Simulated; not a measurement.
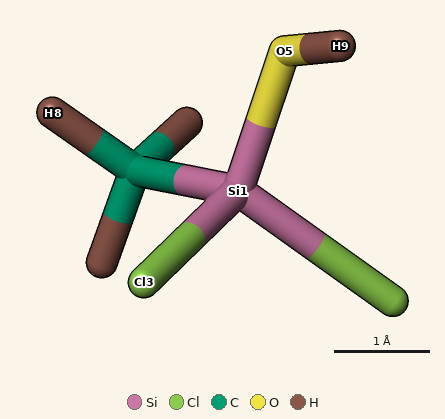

Fig. 1: The input geometry (stick view, seen at a tilt; atoms are numbered from 1 in the order of the input).

**Single-point calculation, with input and output: CH₄Cl₂OSi**

The run: single-point calculation of CH₄Cl₂OSi. Method and program: RKS PBE-D4/def2-TZVPP.

The geometry comes from this level: PBE0-D4/def2-TZVP.

The program's output
```
Functional definition: PBE
  name "PBE"
  cite "Perdew, Burke & Ernzerhof, Phys. Rev. Lett. 77, 3865 (1996) doi:10.1103/PhysRevLett.77.3865"
  parent pbe
  parameter kappa = 0.804
  parameter beta = 0.06672455060314922
  exchange = pbe_x(kappa = kappa, mu = beta*pi^2/3)
  correlation = pbe_c(beta = beta)
1443 factors; their error is unknown
mean field evaluation 1: about -36047.6794 eV, gradient 8.5e1 eV
mean field evaluation 2: about -36005.4723 eV, gradient 1.6e2 eV
mean field evaluation 4: about -36061.2773 eV, gradient 1.2e1 eV
mean field evaluation 8: about -36061.5817 eV, gradient 3.0e-1 eV
mean field evaluation 16: about -36061.5427 eV, gradient 3.2e-4 eV
mean field -36061.54265379 eV, -1325.2372491351 hartree, gradient 5.1e-5 eV, S^2 0.000000; 0 other end points of the search recorded, 0 dependent functions left out
reference -36061.54269529 eV, -1325.2372506603 hartree; 33, 33 occupied and 211, 211 virtual orbitals, 1443 factors
Total energy: -36061.80409690 eV, -1325.2468569924 hartree
```

This output came from the following input.

The input
```yaml
crystal:
  periodic: [false, false, false]
  atoms:
    - {symbol: Si, position_ang: [-1.419483, 0.784072, -0.576769]}
    - {symbol: Cl, position_ang: [-1.260945, -1.144512, -1.257964]}
    - {symbol: Cl, position_ang: [-2.961564, 1.642263, -1.622741]}
    - {symbol: C, position_ang: [0.147166, 1.705852, -0.844108]}
    - {symbol: O, position_ang: [-1.758557, 0.784777, 1.013463]}
    - {symbol: H, position_ang: [0.959915, 1.226609, -0.294477]}
    - {symbol: H, position_ang: [0.402527, 1.724059, -1.904673]}
    - {symbol: H, position_ang: [0.039813, 2.733306, -0.490311]}
    - {symbol: H, position_ang: [-2.549752, 0.336063, 1.316962]}
basis:
  gaussian: {orbitals: def2-TZVPP}
hamiltonian: {xc: pbe, dispersion: d4}
```

Launched with:
```bash
dft run in.yaml --threads 4 --pin off --events-out ev --progress --plain --max-ram 66560MiB --backend cpu
```

Summary

```json
{"quantity": "outcome", "value": "converged"}
{"quantity": "total energy", "value": "−36061.8041 eV"}
{"quantity": "mean-field energy", "value": "−36061.5427 eV"}
{"quantity": "dispersion energy", "value": "−0.2614 eV"}
{"quantity": "SCF solution under orbital rotations", "value": "stable"}
{"quantity": "hardware", "value": "4 CPU threads, shared host"}
{"quantity": "wall time", "value": "1.7 s (CPU time 5.7 s)"}
{"quantity": "peak memory", "value": "0.75 GiB"}
```

Hardware: 4 threads of AMD EPYC 7R13. The machine was shared with other jobs. The program was a development build.
